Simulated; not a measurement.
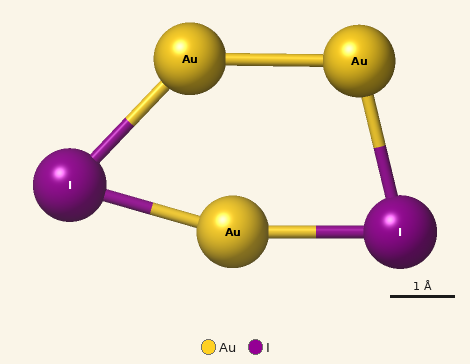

Fig. 1: The structure as given in the input (ball-and-stick view, seen on its broad side). Sticks mark near contacts.

Single-point calculation, with input and output: Au$_{3}$I$_{2}$

The run: single-point calculation of Au$_{3}$I$_{2}$, multiplicity 2. Method and program: UKS PBE0-d3bj/def2-mTZVP.

The geometry comes from this level: PBE-D4/def2-SVP.

The input:
```yaml
crystal:
  periodic: [false, false, false]
  atoms:
    - {symbol: Au, position_ang: [-1.399334, -1.100573, -0.031288]}
    - {symbol: Au, position_ang: [-1.646737, 1.557378, 0.037338]}
    - {symbol: Au, position_ang: [1.263057, -0.150114, -0.001713]}
    - {symbol: I, position_ang: [0.984876, 2.478303, 0.067695]}
    - {symbol: I, position_ang: [0.798138, -2.784993, -0.072033]}
basis:
  gaussian: {orbitals: def2-mTZVP}
magnetization: {spin_polarized: true, initial_magnetization: 1}
hamiltonian: {xc: {name: PBE0}, dispersion: d3bj}
scf: {omitted_lower_state_checks: [starts]}
```

Hardware: 4 threads of Intel Xeon @ 2.60GHz, 23 GiB of memory available, shared host.

Run as:
```bash
dft run in.yaml --threads 4 --pin off --events-out ev --progress --plain --max-ram 4787MiB
```

The program's output:
```
Functional definition: PBE0
  name "PBE0"
  cite "Adamo & Barone, J. Chem. Phys. 110, 6158 (1999) doi:10.1063/1.478522"
  cite "Perdew, Burke & Ernzerhof, Phys. Rev. Lett. 77, 3865 (1996) doi:10.1103/PhysRevLett.77.3865"
  parent pbe
  parameter a = 0.25
  parameter kappa = 0.804
  parameter beta = 0.06672455060314922
  exchange = (1 - a)*pbe_x(kappa = kappa, mu = beta*pi^2/3) + a*exact_x
  correlation = pbe_c(beta = beta)
these checks for a lower state are left out or cut short: starts
1955 factors; integrals over basis functions are off by at most 9.7e-5 eV
mean field evaluation 1: about -27279.6915 eV, gradient 2.2e1 eV
mean field evaluation 2: about -27276.2471 eV, gradient 3.9e1 eV
mean field evaluation 4: about -27281.6259 eV, gradient 1.5e0 eV
mean field evaluation 8: about -27281.9384 eV, gradient 1.1e-1 eV
mean field evaluation 16: about -27281.9385 eV, gradient 7.7e-4 eV
mean field -27281.93849315 eV, -1002.5927472611 hartree, gradient 2.0e-5 eV, S^2 0.760403; 0 other end points of the search recorded, 0 dependent functions left out
reference -27281.93852488 eV, -1002.5927484274 hartree; 54, 53 occupied and 126, 127 virtual orbitals, 1955 factors
Total energy: -27282.29837590 eV, -1002.6059727085 hartree
Checks for a lower state left out: starts
```

Key numbers:

- outcome: converged
- total energy: −27282.2984 eV
- mean-field energy: −27281.9385 eV
- dispersion energy: −0.3599 eV
- ⟨S²⟩: 0.760
- SCF solution under orbital rotations: stable
- wall time: 7.5 s (CPU time 28 s)
- peak memory: 1.1 GiB
